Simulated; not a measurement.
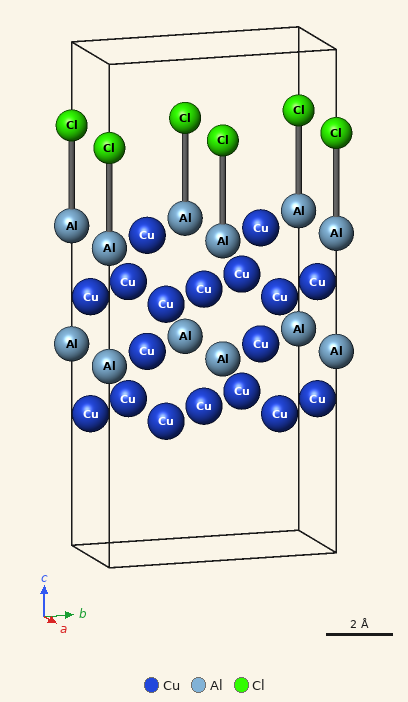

The structure as given in the input (ball-and-stick view of the 1 × 2 repeat of the cell, with the vacuum cut short, seen slightly off an axis). An atom can appear more than once, as a periodic image.

Run report: Al₂Cu₆Cl, single-point calculation (part 1 of 2)

System: Al₂Cu₆Cl (slab, 9 atoms in the cell).
Method: DFT PBE+D3(BJ), scalar-relativistic, plane waves, PAW, PAW set soft_1, no spin polarisation.

The structure derives from a Materials Project entry. Figures and captions count atoms from 1; the log counts them from 0 in places.

## Input file
```yaml
crystal:
  lattice:
    - [3.6239330429, 0.0, 0.0]
    - [0.0, 3.6239330429, 0.0]
    - [0.0, 0.0, 22.8658970397]
  atoms:
    - { symbol: Cu, position: [0.5, 0.0, 0.1749330014] }
    - { symbol: Cu, position: [0.0, 0.5, 0.1749330014] }
    - { symbol: Al, position: [0.0, 0.0, 0.254176187] }
    - { symbol: Cu, position: [0.5, 0.5, 0.254176187] }
    - { symbol: Cu, position: [0.5, 0.0, 0.3332094758] }
    - { symbol: Cu, position: [0.0, 0.5, 0.3332094758] }
    - { symbol: Al, position: [0.0, 0.0, 0.4139744451] }
    - { symbol: Cu, position: [0.5, 0.5, 0.4111126144] }
    - { symbol: Cl, position: [0.0, 0.0, 0.5495475213] }
basis:
  ecutwfc: 420
kpoints:
  mp_grid: { grid: [7, 7, 1] }
hamiltonian:
  xc: pbe
  pseudopotentials: { kind: paw, paw: { folder: soft_1 } }
  dispersion: d3bj
scf:
  occupations: { method: gaussian, width: 0.1 }
output:
  forces: true
  eigenvalues: true
  write_density: true
  write_potential: true
  elf: true
  volumetric_format: npy
efield:
  axis: 3
  dipole_correction: true
  ramp_width: 0.04
```

Run on 1 thread of Arm Neoverse N1, 98 GiB of memory available, shared host.

Run as:
```bash
dft run input.yaml --threads 1 --pin off --max-ram 3072MiB --backend cpu --events-out ev --progress --plain --runs-dir out
```

## The program's output
```
Engine: dft, aarch64-unknown-linux-gnu
Pseudopotentials: kind: paw
Pseudopotential: Cu, paw, valence charge 19, recommended cutoff 420 eV (normal), [file]
Pseudopotential: Al, paw, valence charge 3, recommended cutoff 420 eV (normal), [file]
Pseudopotential: Cl, paw, valence charge 7, recommended cutoff 420 eV (normal), [file]
Functional definition: PBE
  parameter kappa = 0.804
  parameter beta = 0.06672455060314922
  exchange = pbe_x(kappa = kappa, mu = beta*pi^2/3)
  correlation = pbe_c(beta = beta)
Crystal: 9 atoms, lattice volume = 300.295 Å³
Basis set: ecut = 420 eV, 5821 PW (Γ), exchange–correlation on 50×50×320 points (8 copies of the dense FFT grid, shifted against one another)
Bands: 77, of which v1, the nominal top of the filled ones, is band 64 counted from 1 (63 counted from 0)
Symmetry: 8 space group operations
Space group: P4mm (ITA 99), of the structure as read, at distance tolerance 6.7e-5 Å
k-points: 10 of 49
Non-local potential: Cu, projectors of the file, l = 0: 3, l = 1: 2, l = 2: 3, l = 3: 1
Non-local potential: Al, projectors of the file, l = 0: 2, l = 1: 2, l = 2: 1
Non-local potential: Cl, projectors of the file, l = 0: 2, l = 1: 2, l = 2: 1
PAW form: soft (Blöchl's): semilocal exchange-correlation on the pseudo side does not see the compensation charge
PAW one-centre angular grid: Cu, 590 points (default); XC on 64 Gauss nodes
PAW one-centre angular grid: Al, 110 points (default); XC on 64 Gauss nodes
PAW one-centre angular grid: Cl, 110 points (default); XC on 64 Gauss nodes
Initial density: superposition of atomic densities (neutral atoms: chi_scale 0, normalization atom)
Initial wavefunctions: pseudopotential atomic-orbital guess
Functional: x = pbe(κ = 0.804, μ = 0.2195149727645171), c = pbe(β = 0.06672455060314922)
SCF iter   1: F=—  HF=-41917.325581 eV  |F-HF|=—  |Δ(HF+E_count)|=         —  Δρ=1.69e-1  dr2=7.66e1  ethr=3.10e-3  p=-0.000 e·Å  D=-1.57e-5 V/Å  ΔV_dip=0.00 eV  dr2_dipole=1.48e1  V_vac-E_F(+/−)=4.90/4.90 eV  ⟨swp⟩=11.5  Hψ=4215  notcnv=0  defer=12
efield: sawtooth ramp at fractional position 0.8422 (placed from the atoms, in the widest stretch of the axis that holds none; the zero of the levels goes with the place), width 0.0400; the density the first Hamiltonian is built on has a dipole p = -0.000 e·Å; the dipole correction subtracts the counter field D = -1.57e-5 V/Å, which shifts the + side's vacuum level by +0.00 eV against the − side's; the planar-averaged density in the ramp window peaks in size at 4.4e-5 e/Å³
preconditioner: auto → LDOS  [metal: Δε(μ)=0.030 eV  Ē_g=7.160 eV  σ=0.100 eV  W_gap=0.17  n_scr=60 (ndim 8)  ℏωp=19.0 eV  f_vac=0.526  D(μ)=6.03/eV (n_scr^D=32)  β→1.0]
SCF iter   2: F=—  HF=-41942.358344 eV  |F-HF|=—  |Δ(HF+E_count)|=    2.50e1  Δρ=2.36e-1  dr2=5.15e2  ethr=3.10e-3  p=-0.713 e·Å  D=-4.30e-1 V/Å  ΔV_dip=9.83 eV  dr2_dipole=2.57e2  V_vac-E_F(+/−)=10.92/1.09 eV  ⟨swp⟩=4.8  Hψ=2528  notcnv=0  defer=54  recentre
SCF iter   3: F=—  HF=-41910.706990 eV  |F-HF|=—  |Δ(HF+E_count)|=    3.17e1  Δρ=3.06e-2  dr2=1.53e1  ethr=3.10e-3  p=0.122 e·Å  D=7.33e-2 V/Å  ΔV_dip=-1.68 eV  dr2_dipole=8.59e0  V_vac-E_F(+/−)=4.21/5.89 eV  ⟨swp⟩=4.0  Hψ=2146  notcnv=0  defer=72
SCF iter   4: F=—  HF=-41909.057345 eV  |F-HF|=—  |Δ(HF+E_count)|=    1.65e0  Δρ=3.52e-2  dr2=1.27e1  ethr=3.10e-3  p=-0.080 e·Å  D=-4.84e-2 V/Å  ΔV_dip=1.11 eV  dr2_dipole=5.95e0  V_vac-E_F(+/−)=6.11/5.00 eV  ⟨swp⟩=2.5  Hψ=1220  notcnv=0  defer=74
SCF iter   5: F=—  HF=-41908.196956 eV  |F-HF|=—  |Δ(HF+E_count)|=   8.60e-1  Δρ=1.68e-2  dr2=7.56e0  ethr=3.10e-3  p=-0.142 e·Å  D=-8.54e-2 V/Å  ΔV_dip=1.95 eV  dr2_dipole=4.09e0  V_vac-E_F(+/−)=7.02/5.06 eV  ⟨swp⟩=2.0  Hψ=1158  notcnv=0  defer=74
SCF iter   6: F=—  HF=-41907.795031 eV  |F-HF|=—  |Δ(HF+E_count)|=   4.02e-1  Δρ=9.69e-3  dr2=4.05e0  ethr=3.10e-3  p=-0.202 e·Å  D=-1.22e-1 V/Å  ΔV_dip=2.78 eV  dr2_dipole=2.30e0  V_vac-E_F(+/−)=7.69/4.90 eV  ⟨swp⟩=1.9  Hψ=738  notcnv=0  defer=74
SCF iter   7: F=—  HF=-41908.255657 eV  |F-HF|=—  |Δ(HF+E_count)|=   4.61e-1  Δρ=2.58e-2  dr2=2.47e1  ethr=3.10e-3  p=-0.286 e·Å  D=-1.73e-1 V/Å  ΔV_dip=3.95 eV  dr2_dipole=1.34e1  V_vac-E_F(+/−)=8.10/4.15 eV  ⟨swp⟩=1.4  Hψ=896  notcnv=0  defer=72  recentre
SCF iter   8: F=—  HF=-41907.923864 eV  |F-HF|=—  |Δ(HF+E_count)|=   3.32e-1  Δρ=1.17e-2  dr2=5.14e0  ethr=3.10e-3  p=-0.184 e·Å  D=-1.11e-1 V/Å  ΔV_dip=2.53 eV  dr2_dipole=2.95e0  V_vac-E_F(+/−)=7.46/4.94 eV  ⟨swp⟩=2.1  Hψ=909  notcnv=0  defer=67
SCF iter   9: F=—  HF=-41907.789210 eV  |F-HF|=—  |Δ(HF+E_count)|=   1.35e-1  Δρ=8.54e-3  dr2=2.90e0  ethr=3.10e-3  p=-0.213 e·Å  D=-1.29e-1 V/Å  ΔV_dip=2.94 eV  dr2_dipole=1.73e0  V_vac-E_F(+/−)=7.80/4.86 eV  ⟨swp⟩=1.1  Hψ=871  notcnv=0  defer=67
SCF iter  10: F=—  HF=-41907.768489 eV  |F-HF|=—  |Δ(HF+E_count)|=   2.07e-2  Δρ=6.30e-3  dr2=1.63e0  ethr=2.28e-3  p=-0.221 e·Å  D=-1.33e-1 V/Å  ΔV_dip=3.04 eV  dr2_dipole=9.82e-1  V_vac-E_F(+/−)=7.85/4.81 eV  ⟨swp⟩=1.2  Hψ=722  notcnv=0  defer=68
SCF iter  11: F=—  HF=-41907.746353 eV  |F-HF|=—  |Δ(HF+E_count)|=   2.21e-2  Δρ=1.28e-3  dr2=1.23e-2  ethr=1.29e-3  p=-0.237 e·Å  D=-1.43e-1 V/Å  ΔV_dip=3.26 eV  dr2_dipole=8.42e-4  V_vac-E_F(+/−)=7.94/4.68 eV  ⟨swp⟩=1.4  Hψ=725  notcnv=0  defer=70
SCF iter  12: F=—  HF=-41907.745585 eV  |F-HF|=—  |Δ(HF+E_count)|=   7.69e-4  Δρ=1.96e-3  dr2=1.39e-1  ethr=9.65e-6  p=-0.237 e·Å  D=-1.43e-1 V/Å  ΔV_dip=3.27 eV  dr2_dipole=7.27e-2  V_vac-E_F(+/−)=7.94/4.67 eV  ⟨swp⟩=2.0  Hψ=1295  notcnv=0  defer=72
SCF iter  13: F=—  HF=-41907.745289 eV  |F-HF|=—  |Δ(HF+E_count)|=   2.96e-4  Δρ=1.78e-3  dr2=1.04e-1  ethr=9.65e-6  p=-0.243 e·Å  D=-1.46e-1 V/Å  ΔV_dip=3.34 eV  dr2_dipole=5.04e-2  V_vac-E_F(+/−)=7.98/4.64 eV  ⟨swp⟩=1.6  Hψ=708  notcnv=0  defer=72
SCF iter  14: F=—  HF=-41907.743937 eV  |F-HF|=—  |Δ(HF+E_count)|=   1.35e-3  Δρ=3.42e-4  dr2=1.71e-3  ethr=9.65e-6  p=-0.241 e·Å  D=-1.45e-1 V/Å  ΔV_dip=3.33 eV  dr2_dipole=3.79e-4  V_vac-E_F(+/−)=7.97/4.64 eV  ⟨swp⟩=1.0  Hψ=696  notcnv=0  defer=72
SCF iter  15: F=—  HF=-41907.743948 eV  |F-HF|=—  |Δ(HF+E_count)|=   1.15e-5  Δρ=2.47e-4  dr2=2.78e-3  ethr=1.34e-6  p=-0.241 e·Å  D=-1.45e-1 V/Å  ΔV_dip=3.32 eV  dr2_dipole=1.76e-3  V_vac-E_F(+/−)=7.96/4.64 eV  ⟨swp⟩=1.4  Hψ=701  notcnv=0  defer=72
SCF iter  16: F=—  HF=-41907.743949 eV  |F-HF|=—  |Δ(HF+E_count)|=   7.42e-7  Δρ=2.65e-4  dr2=2.43e-3  ethr=1.34e-6  p=-0.242 e·Å  D=-1.46e-1 V/Å  ΔV_dip=3.33 eV  dr2_dipole=1.39e-3  V_vac-E_F(+/−)=7.96/4.63 eV  ⟨swp⟩=1.0  Hψ=696  notcnv=0  defer=72
SCF iter  17: F=—  HF=-41907.743916 eV  |F-HF|=—  |Δ(HF+E_count)|=   3.26e-5  Δρ=4.25e-5  dr2=2.05e-5  ethr=1.34e-6  p=-0.242 e·Å  D=-1.46e-1 V/Å  ΔV_dip=3.34 eV  dr2_dipole=1.07e-5  V_vac-E_F(+/−)=7.97/4.63 eV  ⟨swp⟩=1.0  Hψ=696  notcnv=0  defer=72
SCF iter  18: F=—  HF=-41907.743752 eV  |F-HF|=—  |Δ(HF+E_count)|=   1.64e-4  Δρ=2.48e-5  dr2=1.67e-6  ethr=1.62e-8  p=-0.242 e·Å  D=-1.46e-1 V/Å  ΔV_dip=3.34 eV  dr2_dipole=3.72e-8  V_vac-E_F(+/−)=7.97/4.63 eV  ⟨swp⟩=2.0  Hψ=1008  notcnv=0  defer=72
SCF iter  19: F=—  HF=-41907.743753 eV  |F-HF|=—  |Δ(HF+E_count)|=   7.82e-7  Δρ=5.46e-5  dr2=5.74e-6  ethr=1.31e-9  p=-0.242 e·Å  D=-1.46e-1 V/Å  ΔV_dip=3.34 eV  dr2_dipole=2.25e-7  V_vac-E_F(+/−)=7.97/4.63 eV  ⟨swp⟩=2.8  Hψ=1379  notcnv=0  defer=72
SCF iter  20: F=—  HF=-41907.743752 eV  |F-HF|=—  |Δ(HF+E_count)|=   7.88e-7  Δρ=9.22e-6  dr2=1.96e-7  ethr=1.31e-9  p=-0.242 e·Å  D=-1.46e-1 V/Å  ΔV_dip=3.34 eV  dr2_dipole=7.98e-9  V_vac-E_F(+/−)=7.97/4.63 eV  ⟨swp⟩=2.1  Hψ=1298  notcnv=0  defer=72
SCF iter  21: F=-41907.743752 eV  HF=-41907.743752 eV  |F-HF|=5.49e-9  |Δ(HF+E_count)|=   1.20e-8  Δρ=3.69e-6  dr2=3.44e-8  ethr=7.87e-11  p=-0.242 e·Å  D=-1.46e-1 V/Å  ΔV_dip=3.34 eV  dr2_dipole=3.97e-9  V_vac-E_F(+/−)=7.97/4.63 eV  ⟨swp⟩=23.1  Hψ=6943  notcnv=0
SCF 1 converged in 21 iterations: F = -41907.743752 eV  dr2 = 3.44e-8
  greatest PAW one-centre occupation: 1.000 electrons in one spin orbital (limit 2), on the Cu atom at site 1 (counted from 0), in its partial waves of l = 0
```

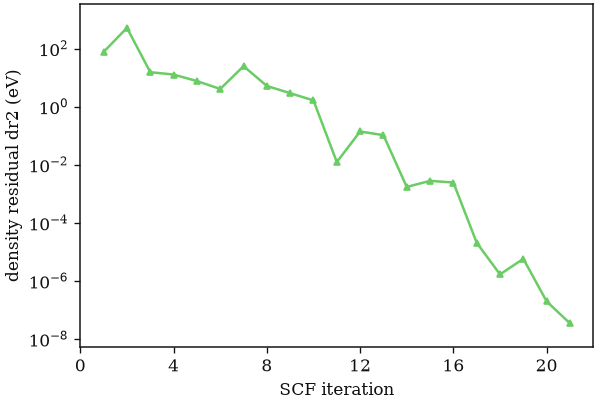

Convergence of the self-consistent field: density residual dr2 against the SCF iteration. The residual falls unevenly and jumps up by a factor of two or more 4 times on the way down.

```
WARN: The output density's exchange-correlation potential varies sharply where the density is thin. Do not read a vacuum level from v_tot or v_xc, or from such a field of the output density. On a cell that repeats whose density bears no net charge and no dipole along the vacuum's axis use v_es (v_loc + v_h of the components); under efield.dipole_correction with no amplitude use v_es + v_field, which holds any external_charges[].barrier, or the levels of the report's work_function block, which leave it out; under a non-zero efield.amplitude the vacuum is tilted and has no level; on a cell that repeats and bears such a dipole with no correction it is tilted too, and efield.dipole_correction with no amplitude gives each side of its ramp a level where efield: is served; in a cell that repeats whose density bears a net charge (total_charge, or a fill off its count) it is curved and has none; of a slab under crystal.periodic whose density bears no net charge use v_es, which has a level on each side, short of where the two are joined; of another it falls or rises all the way out and has none; of a slab beside external_charges read slab_vacuum_level instead, which it has where they leave it neutral. The grid or the basis barely resolves most such structure, and the values can differ between equally converged runs; as a rule a tighter scf.convergence.dr2_threshold does not remove it. Where the density itself ripples (under the LDA too) a higher basis.ecutwfc lessens it. The files hold the spikes' plane waves up to the density's cutoff. Files: v_tot_of_output_density and the like, and their columns of v_z.tsv (output.write_potential); v_xc_of_output_density and the like, and their columns of v_comp_z.tsv (output.write_potential_components). Measured: with its Gaussian average of σ = 0.25 Å subtracted twice, the exchange-correlation potential is over 0.1 eV at 4 of the grid points where the equally averaged density (valence and model cores) is under 1e-3 e/Å³, and 0.160 eV at the most among them, at an averaged density of 8.8e-4 e/Å³. The input density's (outcome.potential() and, of a run that writes arrays, v_tot and v_xc) is over 0.1 eV, so measured, at 68 points of its own thin density, 0.158 eV at the most. See output.write_potential in the manual, Limitations
SCF converged after 21 iterations
Free energy (F): -41907.743752 eV
Harris-Foulkes:  -41907.743752 eV  (|F-HF|=5.49e-9)
Internal energy: -41907.706401 eV  (E = F + TS)
E sigma→0 (E₀):  -41907.725077 eV
Entropy (-TS):   -0.037352 eV (-4.150 meV/atom)
Fermi energy:    1.202111 eV
Dipole field:    D = -0.146153 V/Å  (p = -0.242547 e·Å, saw-weighted, corrected)
Work function:   Φ+ = 7.9675 eV   Φ− = 4.6256 eV
Levels:          The Fermi level and band energies are counted from a zero that moves with the ramp; work functions are not
```
